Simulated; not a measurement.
## Geometry relaxation of C₃H₁₁AlFN

The run: geometry relaxation of C₃H₁₁AlFN. Method and program: RKS PBE0-D4/def2-TZVP.

The geometry: PBE-D4/def2-SVP start. Figures and captions count atoms from 1; the log counts them from 0 in places.

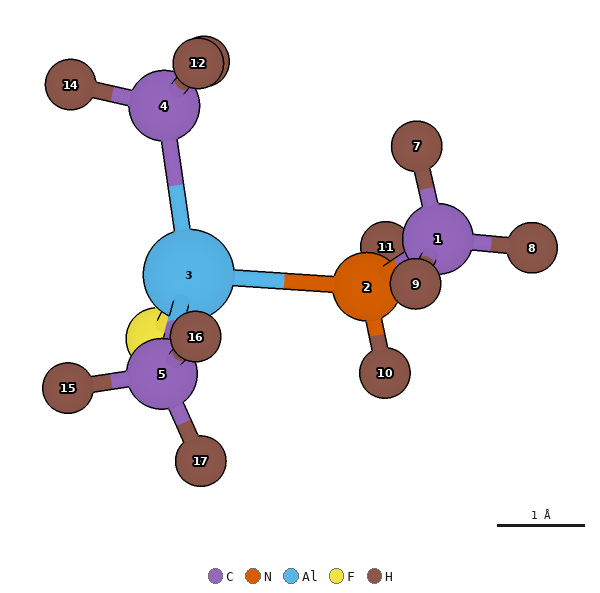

Fig. 1: The input geometry (ball-and-stick view, seen at a tilt; atoms are numbered from 1 in the order of the input). Sticks mark near contacts. Bond lengths as drawn: Al–C 1.98 Å, Al–F 1.71 Å, Al–N 2.08 Å, C–H 1.11 Å, C–N 1.48 Å and H–N 1.03 Å.

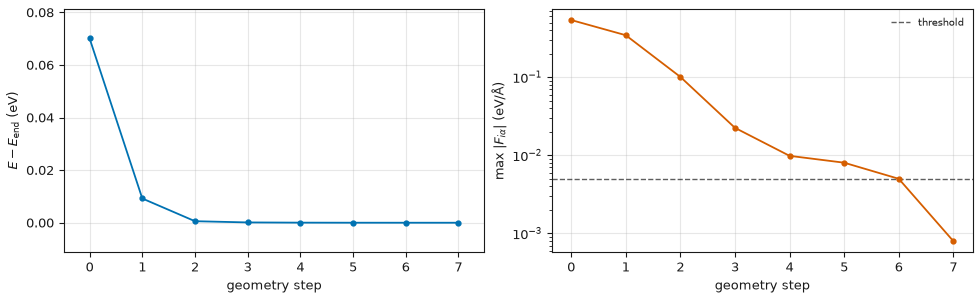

Fig. 2: Progress of the relaxation, step by step (the first geometry is step 0 here and step 1 in the log).

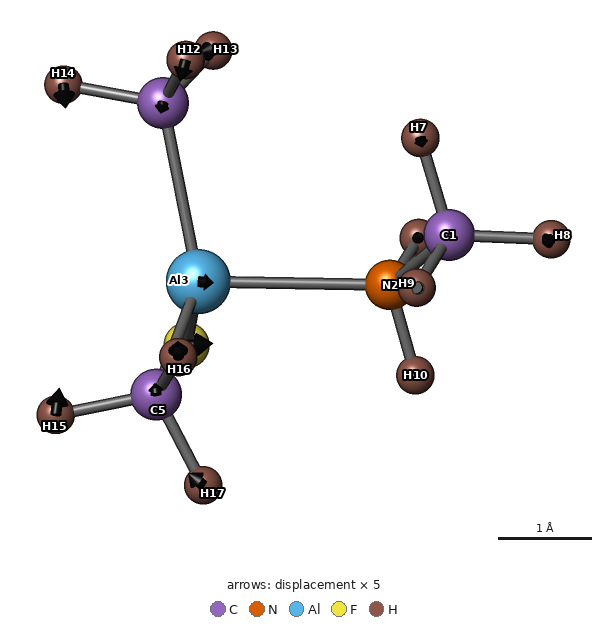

Fig. 3: The starting structure with the displacements as black arrows, magnified 5 times (ball-and-stick view, seen at a tilt). The two geometries are laid on each other by the best rigid fit. The largest moves after the best rigid fit, 0.062 Å, are those of F6 and H15. Largest moves by element: H 0.062 Å, F 0.062 Å, Al 0.034 Å, C 0.027 Å, N 0.002 Å. Distances before and after: N2–Al3 2.079 → 2.046 Å, Al3–F6 1.714 → 1.688 Å, C1–H7 1.106 → 1.089 Å, C4–H12 1.112 → 1.096 Å. Over 7 geometry steps the energy falls by 0.070 eV. The largest force component goes from 0.54 to 0.0008 eV/Å. (Atoms are counted from 1 in the order of the input.)

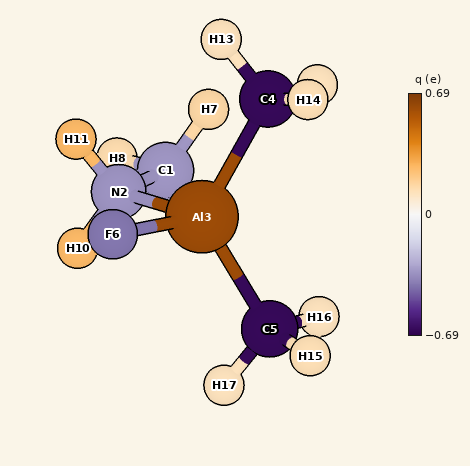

Fig. 4: Mulliken charges, as the colour of each atom (ball-and-stick view, seen at a tilt; atoms are numbered from 1 in the order of the input; Mulliken charges depend strongly on the basis). By element: C −0.65 to −0.33, N −0.33, Al +0.60, F −0.40 and H +0.12 to +0.27 e.

The input and output of the run follow.

The input:
```yaml
crystal:
  periodic: [false, false, false]
  atoms:
    - {symbol: C, position_ang: [0.132844, -1.971181, -0.365701]}
    - {symbol: N, position_ang: [-0.106725, -0.767994, -1.186853]}
    - {symbol: Al, position_ang: [-0.122546, 1.048317, -0.174470]}
    - {symbol: C, position_ang: [1.724416, 1.150012, 0.524886]}
    - {symbol: C, position_ang: [-1.692101, 0.848006, 1.011880]}
    - {symbol: F, position_ang: [-0.404932, 1.989012, -1.579346]}
    - {symbol: H, position_ang: [1.110308, -1.869755, 0.142792]}
    - {symbol: H, position_ang: [0.128944, -2.909130, -0.958012]}
    - {symbol: H, position_ang: [-0.649010, -2.034603, 0.414675]}
    - {symbol: H, position_ang: [-1.010062, -0.834080, -1.679820]}
    - {symbol: H, position_ang: [0.604238, -0.681879, -1.928835]}
    - {symbol: H, position_ang: [1.938951, 0.413642, 1.330572]}
    - {symbol: H, position_ang: [2.487112, 1.001771, -0.271425]}
    - {symbol: H, position_ang: [1.928870, 2.151171, 0.962929]}
    - {symbol: H, position_ang: [-1.938500, 1.810518, 1.510960]}
    - {symbol: H, position_ang: [-1.542702, 0.108726, 1.829660]}
    - {symbol: H, position_ang: [-2.608005, 0.547048, 0.456510]}
basis:
  gaussian: {orbitals: def2-TZVP}
hamiltonian: {xc: pbe0, dispersion: d4}
relax: {f_tol: 0.005, max_steps: 150}
```

Launch command:
```bash
dft run in.yaml --threads 4 --pin off --events-out ev --progress --plain --max-ram 11315MiB
```

What the program printed:
```
Functional definition: PBE0
  name "PBE0"
  cite "Adamo & Barone, J. Chem. Phys. 110, 6158 (1999) doi:10.1063/1.478522"
  cite "Perdew, Burke & Ernzerhof, Phys. Rev. Lett. 77, 3865 (1996) doi:10.1103/PhysRevLett.77.3865"
  parent pbe
  parameter a = 0.25
  parameter kappa = 0.804
  parameter beta = 0.06672455060314922
  exchange = (1 - a)*pbe_x(kappa = kappa, mu = beta*pi^2/3) + a*exact_x
  correlation = pbe_c(beta = beta)
1614 factors; their error is unknown
mean field evaluation 1: about -14073.1505 eV, gradient 8.9e1 eV
mean field evaluation 2: about -14065.6832 eV, gradient 1.0e2 eV
mean field evaluation 4: about -14089.5150 eV, gradient 5.1e0 eV
mean field evaluation 8: about -14089.5639 eV, gradient 7.9e-2 eV
mean field evaluation 16: about -14089.5690 eV, gradient 4.2e-5 eV
mean field -14089.56896851 eV, -517.7821093398 hartree, gradient 4.1e-5 eV, S^2 0.000000; 0 other end points of the search recorded, 0 dependent functions left out
the calculation of the forces begins
reference -14089.56900769 eV, -517.7821107799 hartree; 29, 29 occupied and 229, 229 virtual orbitals, 1614 factors
relax step   1: F+E_penalty+E_count = -14089.85368026 eV  Δ(F+E_penalty+E_count) = +0.000e0 eV  max|allowed force component| = 5.403e-1 eV/Å  Δτ_max = 0.0000 Å  (27 SCF iters, accepted)
these checks for a lower state are left out or cut short: starts, cluster_reference, orbital_swaps, neighbouring_geometries, increment
1614 factors; their error is unknown
mean field -14089.62826469 eV, -517.7842884344 hartree, gradient 2.1e-5 eV, S^2 0.000000; 0 other end points of the search recorded, 0 dependent functions left out
the calculation of the forces begins
reference -14089.62830364 eV, -517.7842898657 hartree; 29, 29 occupied and 229, 229 virtual orbitals, 1614 factors
relax step   2: F+E_penalty+E_count = -14089.91455545 eV  Δ(F+E_penalty+E_count) = -6.088e-2 eV  max|allowed force component| = 3.452e-1 eV/Å  Δτ_max = 0.0392 Å  (30 SCF iters, accepted)
these checks for a lower state are left out or cut short: starts, cluster_reference, orbital_swaps, neighbouring_geometries, increment
1614 factors; their error is unknown
mean field -14089.63575554 eV, -517.7845637179 hartree, gradient 2.1e-5 eV, S^2 0.000000; 0 other end points of the search recorded, 0 dependent functions left out
the calculation of the forces begins
reference -14089.63579440 eV, -517.7845651461 hartree; 29, 29 occupied and 229, 229 virtual orbitals, 1614 factors
relax step   3: F+E_penalty+E_count = -14089.92319566 eV  Δ(F+E_penalty+E_count) = -8.640e-3 eV  max|allowed force component| = 1.010e-1 eV/Å  Δτ_max = 0.0238 Å  (31 SCF iters, accepted)
these checks for a lower state are left out or cut short: starts, cluster_reference, orbital_swaps, neighbouring_geometries, increment
1614 factors; their error is unknown
mean field evaluation 32: about -14089.6275 eV, gradient 6.1e-1 eV
mean field -14089.63619024 eV, -517.7845796930 hartree, gradient 2.1e-5 eV, S^2 0.000000; 0 other end points of the search recorded, 0 dependent functions left out
the calculation of the forces begins
reference -14089.63622912 eV, -517.7845811216 hartree; 29, 29 occupied and 229, 229 virtual orbitals, 1614 factors
relax step   4: F+E_penalty+E_count = -14089.92366497 eV  Δ(F+E_penalty+E_count) = -4.693e-4 eV  max|allowed force component| = 2.249e-2 eV/Å  Δτ_max = 0.0100 Å  (31 SCF iters, accepted)
these checks for a lower state are left out or cut short: starts, cluster_reference, orbital_swaps, neighbouring_geometries, increment
1614 factors; their error is unknown
mean field -14089.63632581 eV, -517.7845846750 hartree, gradient 2.1e-5 eV, S^2 0.000000; 0 other end points of the search recorded, 0 dependent functions left out
the calculation of the forces begins
reference -14089.63636470 eV, -517.7845861043 hartree; 29, 29 occupied and 229, 229 virtual orbitals, 1614 factors
relax step   5: F+E_penalty+E_count = -14089.92374747 eV  Δ(F+E_penalty+E_count) = -8.250e-5 eV  max|allowed force component| = 9.850e-3 eV/Å  Δτ_max = 0.0064 Å  (31 SCF iters, accepted)
these checks for a lower state are left out or cut short: starts, cluster_reference, orbital_swaps, neighbouring_geometries, increment
1614 factors; their error is unknown
mean field -14089.63635418 eV, -517.7845857177 hartree, gradient 2.1e-5 eV, S^2 0.000000; 0 other end points of the search recorded, 0 dependent functions left out
the calculation of the forces begins
reference -14089.63639309 eV, -517.7845871473 hartree; 29, 29 occupied and 229, 229 virtual orbitals, 1614 factors
relax step   6: F+E_penalty+E_count = -14089.92377284 eV  Δ(F+E_penalty+E_count) = -2.537e-5 eV  max|allowed force component| = 8.047e-3 eV/Å  Δτ_max = 0.0051 Å  (31 SCF iters, accepted)
these checks for a lower state are left out or cut short: starts, cluster_reference, orbital_swaps, neighbouring_geometries, increment
1614 factors; their error is unknown
mean field -14089.63639330 eV, -517.7845871554 hartree, gradient 2.1e-5 eV, S^2 0.000000; 0 other end points of the search recorded, 0 dependent functions left out
the calculation of the forces begins
reference -14089.63643221 eV, -517.7845885851 hartree; 29, 29 occupied and 229, 229 virtual orbitals, 1614 factors
relax step   7: F+E_penalty+E_count = -14089.92377659 eV  Δ(F+E_penalty+E_count) = -3.752e-6 eV  max|allowed force component| = 5.004e-3 eV/Å  Δτ_max = 0.0038 Å  (31 SCF iters, accepted)
these checks for a lower state are left out or cut short: starts, cluster_reference, orbital_swaps, neighbouring_geometries, increment
1614 factors; their error is unknown
mean field evaluation 64: about -14089.6364 eV, gradient 4.8e-3 eV
mean field -14089.63637716 eV, -517.7845865620 hartree, gradient 2.1e-5 eV, S^2 0.000000; 0 other end points of the search recorded, 0 dependent functions left out
the calculation of the forces begins
reference -14089.63641606 eV, -517.7845879915 hartree; 29, 29 occupied and 229, 229 virtual orbitals, 1614 factors
relax step   8: F+E_penalty+E_count = -14089.92378099 eV  Δ(F+E_penalty+E_count) = -4.398e-6 eV  max|allowed force component| = 7.962e-4 eV/Å  Δτ_max = 0.0017 Å  (31 SCF iters, accepted)
1614 factors; their error is unknown
mean field -14089.63637716 eV, -517.7845865620 hartree, gradient 2.1e-5 eV, S^2 0.000000; 1 other end points of the search recorded, 0 dependent functions left out
the calculation of the forces begins
reference -14089.63641606 eV, -517.7845879915 hartree; 29, 29 occupied and 229, 229 virtual orbitals, 1614 factors
Total energy: -14089.92381989 eV, -517.7951498875 hartree
Atom 0 at     0.128978    -1.965648    -0.371307 Å, force    -0.000064     0.000087    -0.000693 eV/Å
Atom 1 at    -0.105434    -0.767517    -1.187904 Å, force    -0.000097    -0.000451     0.000796 eV/Å
Atom 2 at    -0.123144     1.021479    -0.195752 Å, force    -0.000013     0.000721    -0.000400 eV/Å
Atom 3 at     1.699477     1.152389     0.530373 Å, force    -0.000051     0.000329    -0.000198 eV/Å
Atom 4 at    -1.665413     0.851442     1.012066 Å, force    -0.000111     0.000262    -0.000170 eV/Å
Atom 5 at    -0.403970     1.928487    -1.591180 Å, force    -0.000005    -0.000340     0.000274 eV/Å
Atom 6 at     1.091733    -1.868348     0.129266 Å, force    -0.000020     0.000120     0.000028 eV/Å
Atom 7 at     0.124366    -2.881672    -0.965432 Å, force     0.000047    -0.000242    -0.000009 eV/Å
Atom 8 at    -0.646302    -2.029818     0.391463 Å, force    -0.000166     0.000275    -0.000155 eV/Å
Atom 9 at    -0.995468    -0.833252    -1.673464 Å, force     0.000292    -0.000041     0.000062 eV/Å
Atom 10 at     0.601200    -0.683972    -1.913128 Å, force     0.000001    -0.000169     0.000197 eV/Å
Atom 11 at     1.892436     0.427255     1.328992 Å, force     0.000326    -0.000154    -0.000045 eV/Å
Atom 12 at     2.474277     1.014885    -0.232317 Å, force     0.000140     0.000064    -0.000038 eV/Å
Atom 13 at     1.872512     2.141715     0.967492 Å, force     0.000152    -0.000067     0.000090 eV/Å
Atom 14 at    -1.876730     1.805016     1.507871 Å, force    -0.000025    -0.000165     0.000196 eV/Å
Atom 15 at    -1.500899     0.120804     1.812051 Å, force    -0.000246    -0.000254     0.000033 eV/Å
Atom 16 at    -2.586520     0.566355     0.491312 Å, force    -0.000161     0.000027     0.000032 eV/Å
Dipole moment:     0.068510    -1.111312    -0.217700 e Å
```

Trajectory as extended XYZ (Å, eV, eV/Å), 6 of the 8 frames kept, from step=1 to step=8:
```
17
Properties=species:S:1:pos:R:3:forces:R:3 step=1 energy=-14089.85368
C     0.1328   -1.9712   -0.3657    0.0600  -0.2255   0.2441
N    -0.1067   -0.7680   -1.1869   -0.0862   0.0202  -0.5322
Al   -0.1225    1.0483   -0.1745   -0.0642   0.0449  -0.4373
C     1.7244    1.1500    0.5249    0.3629   0.0821   0.1720
C    -1.6921    0.8480    1.0119   -0.3109   0.0225   0.2710
F    -0.4049    1.9890   -1.5793    0.1037  -0.3735   0.5101
H     1.1103   -1.8698    0.1428   -0.4784  -0.0340  -0.2786
H     0.1289   -2.9091   -0.9580   -0.0072   0.5061   0.2575
H    -0.6490   -2.0346    0.4147    0.3698   0.0463  -0.4086
H    -1.0101   -0.8341   -1.6798    0.5403   0.0110   0.3247
H     0.6042   -0.6819   -1.9288   -0.4100  -0.0780   0.4731
H     1.9390    0.4136    1.3306   -0.1184   0.3379  -0.3894
H     2.4871    1.0018   -0.2714   -0.3546   0.0682   0.3740
H     1.9289    2.1512    0.9629   -0.0877  -0.4629  -0.2061
H    -1.9385    1.8105    1.5110    0.1076  -0.4484  -0.2338
H    -1.5427    0.1087    1.8297   -0.0554   0.3429  -0.4020
H    -2.6080    0.5470    0.4565    0.4286   0.1403   0.2615
17
Properties=species:S:1:pos:R:3:forces:R:3 step=2 energy=-14089.91455
C     0.1312   -1.9638   -0.3695    0.0177  -0.0828   0.0655
N    -0.1072   -0.7667   -1.1887   -0.0241   0.0463  -0.1280
Al   -0.1210    1.0305   -0.1759   -0.0580   0.0885  -0.3452
C     1.7129    1.1507    0.5305    0.1254   0.0200   0.0555
C    -1.6792    0.8501    1.0140   -0.1065  -0.0003   0.0909
F    -0.4027    1.9500   -1.5821    0.0597  -0.1929   0.3008
H     1.0991   -1.8632    0.1306   -0.1379  -0.0163  -0.0742
H     0.1262   -2.8868   -0.9619   -0.0002   0.1368   0.0811
H    -0.6448   -2.0266    0.3993    0.1099   0.0071  -0.1123
H    -1.0009   -0.8355   -1.6757    0.1425   0.0206   0.1059
H     0.5981   -0.6846   -1.9211   -0.1050  -0.0030   0.1443
H     1.9187    0.4249    1.3314   -0.0371   0.0922  -0.1089
H     2.4736    1.0007   -0.2509   -0.1055   0.0169   0.1050
H     1.9110    2.1437    0.9602   -0.0461  -0.1366  -0.0625
H    -1.9198    1.8050    1.5045    0.0503  -0.1291  -0.0758
H    -1.5252    0.1213    1.8239   -0.0116   0.0945  -0.1132
H    -2.5889    0.5497    0.4719    0.1267   0.0382   0.0710
17
Properties=species:S:1:pos:R:3:forces:R:3 step=4 energy=-14089.92367
C     0.1304   -1.9633   -0.3704   -0.0001  -0.0058  -0.0026
N    -0.1063   -0.7651   -1.1856    0.0006   0.0059   0.0069
Al   -0.1222    1.0218   -0.1891   -0.0042   0.0064  -0.0225
C     1.7028    1.1498    0.5300    0.0028  -0.0023  -0.0016
C    -1.6692    0.8502    1.0115   -0.0026  -0.0030  -0.0006
F    -0.4020    1.9315   -1.5833   -0.0001   0.0013   0.0013
H     1.0942   -1.8661    0.1279    0.0034   0.0005   0.0019
H     0.1246   -2.8790   -0.9648    0.0002  -0.0045  -0.0014
H    -0.6430   -2.0282    0.3942   -0.0028  -0.0001   0.0027
H    -0.9974   -0.8306   -1.6691   -0.0040   0.0000  -0.0009
H     0.5985   -0.6803   -1.9122    0.0039   0.0005  -0.0019
H     1.8997    0.4263    1.3288    0.0009  -0.0034   0.0052
H     2.4707    1.0071   -0.2388    0.0037   0.0001   0.0009
H     1.8833    2.1398    0.9620   -0.0017   0.0039   0.0029
H    -1.8909    1.8044    1.5011    0.0019   0.0041   0.0028
H    -1.5084    0.1233    1.8153    0.0010  -0.0035   0.0052
H    -2.5838    0.5581    0.4830   -0.0030  -0.0003   0.0018
17
Properties=species:S:1:pos:R:3:forces:R:3 step=5 energy=-14089.92375
C     0.1301   -1.9647   -0.3712    0.0004  -0.0031   0.0020
N    -0.1062   -0.7664   -1.1869   -0.0002   0.0022  -0.0008
Al   -0.1227    1.0215   -0.1929    0.0012  -0.0003   0.0098
C     1.7011    1.1507    0.5306    0.0019  -0.0013  -0.0036
C    -1.6675    0.8509    1.0118   -0.0026  -0.0019  -0.0030
F    -0.4027    1.9310   -1.5863   -0.0019   0.0043  -0.0095
H     1.0938   -1.8672    0.1276   -0.0010  -0.0001  -0.0004
H     0.1246   -2.8806   -0.9655   -0.0001   0.0010   0.0001
H    -0.6438   -2.0292    0.3930    0.0007   0.0001  -0.0008
H    -0.9971   -0.8320   -1.6708    0.0012  -0.0005  -0.0005
H     0.5993   -0.6819   -1.9131   -0.0009  -0.0009   0.0001
H     1.8961    0.4271    1.3300   -0.0011  -0.0002   0.0002
H     2.4725    1.0097   -0.2352    0.0010   0.0006   0.0027
H     1.8782    2.1408    0.9641   -0.0014  -0.0001   0.0006
H    -1.8849    1.8055    1.5030    0.0017   0.0000   0.0004
H    -1.5048    0.1234    1.8150    0.0011  -0.0001  -0.0001
H    -2.5849    0.5610    0.4871   -0.0001   0.0006   0.0029
17
Properties=species:S:1:pos:R:3:forces:R:3 step=7 energy=-14089.92378
C     0.1293   -1.9658   -0.3718   -0.0002   0.0006  -0.0002
N    -0.1057   -0.7678   -1.1884    0.0004  -0.0002   0.0017
Al   -0.1231    1.0211   -0.1961   -0.0002   0.0050   0.0023
C     1.6993    1.1523    0.5308   -0.0002  -0.0008  -0.0016
C    -1.6653    0.8518    1.0122   -0.0002  -0.0008  -0.0016
F    -0.4037    1.9290   -1.5910    0.0002  -0.0024   0.0004
H     1.0923   -1.8683    0.1282    0.0001  -0.0001   0.0001
H     0.1244   -2.8819   -0.9657    0.0000  -0.0002   0.0000
H    -0.6455   -2.0298    0.3915   -0.0002  -0.0001   0.0000
H    -0.9960   -0.8338   -1.6735   -0.0001   0.0004  -0.0004
H     0.6005   -0.6843   -1.9140    0.0000   0.0002  -0.0003
H     1.8916    0.4277    1.3301    0.0005  -0.0003   0.0000
H     2.4745    1.0141   -0.2313    0.0000   0.0000   0.0001
H     1.8723    2.1419    0.9674   -0.0008  -0.0006  -0.0003
H    -1.8770    1.8058    1.5070    0.0009  -0.0006  -0.0005
H    -1.5002    0.1221    1.8129   -0.0004  -0.0004   0.0001
H    -2.5865    0.5657    0.4920    0.0001   0.0000   0.0002
17
Properties=species:S:1:pos:R:3:forces:R:3 step=8 energy=-14089.92378
C     0.1290   -1.9656   -0.3713   -0.0001   0.0001  -0.0007
N    -0.1054   -0.7675   -1.1879   -0.0001  -0.0005   0.0008
Al   -0.1231    1.0215   -0.1958    0.0000   0.0007  -0.0004
C     1.6995    1.1524    0.5304   -0.0001   0.0003  -0.0002
C    -1.6654    0.8514    1.0121   -0.0001   0.0003  -0.0002
F    -0.4040    1.9285   -1.5912    0.0000  -0.0003   0.0003
H     1.0917   -1.8683    0.1293    0.0000   0.0001   0.0000
H     0.1244   -2.8817   -0.9654    0.0000  -0.0002   0.0000
H    -0.6463   -2.0298    0.3915   -0.0002   0.0003  -0.0002
H    -0.9955   -0.8333   -1.6735    0.0003   0.0000   0.0001
H     0.6012   -0.6840   -1.9131    0.0000  -0.0002   0.0002
H     1.8924    0.4273    1.3290    0.0003  -0.0002   0.0000
H     2.4743    1.0149   -0.2323    0.0001   0.0001   0.0000
H     1.8725    2.1417    0.9675    0.0002  -0.0001   0.0001
H    -1.8767    1.8050    1.5079    0.0000  -0.0002   0.0002
H    -1.5009    0.1208    1.8121   -0.0002  -0.0003   0.0000
H    -2.5865    0.5664    0.4913   -0.0002   0.0000   0.0000
```

Results in brief:

- outcome: converged
- total energy: −14089.9238 eV
- mean-field energy: −14089.6364 eV
- dispersion energy: −0.2874 eV
- SCF solution under orbital rotations: stable
- largest force (length of the vector) at the end: 0.001 eV/Å
- dipole moment: 5.45 D
- hardware: 4 threads of Arm Neoverse V2, 23 GiB of memory available, shared host
- wall time: 41 s (CPU time 2.6 min)
- peak memory: 0.84 GiB
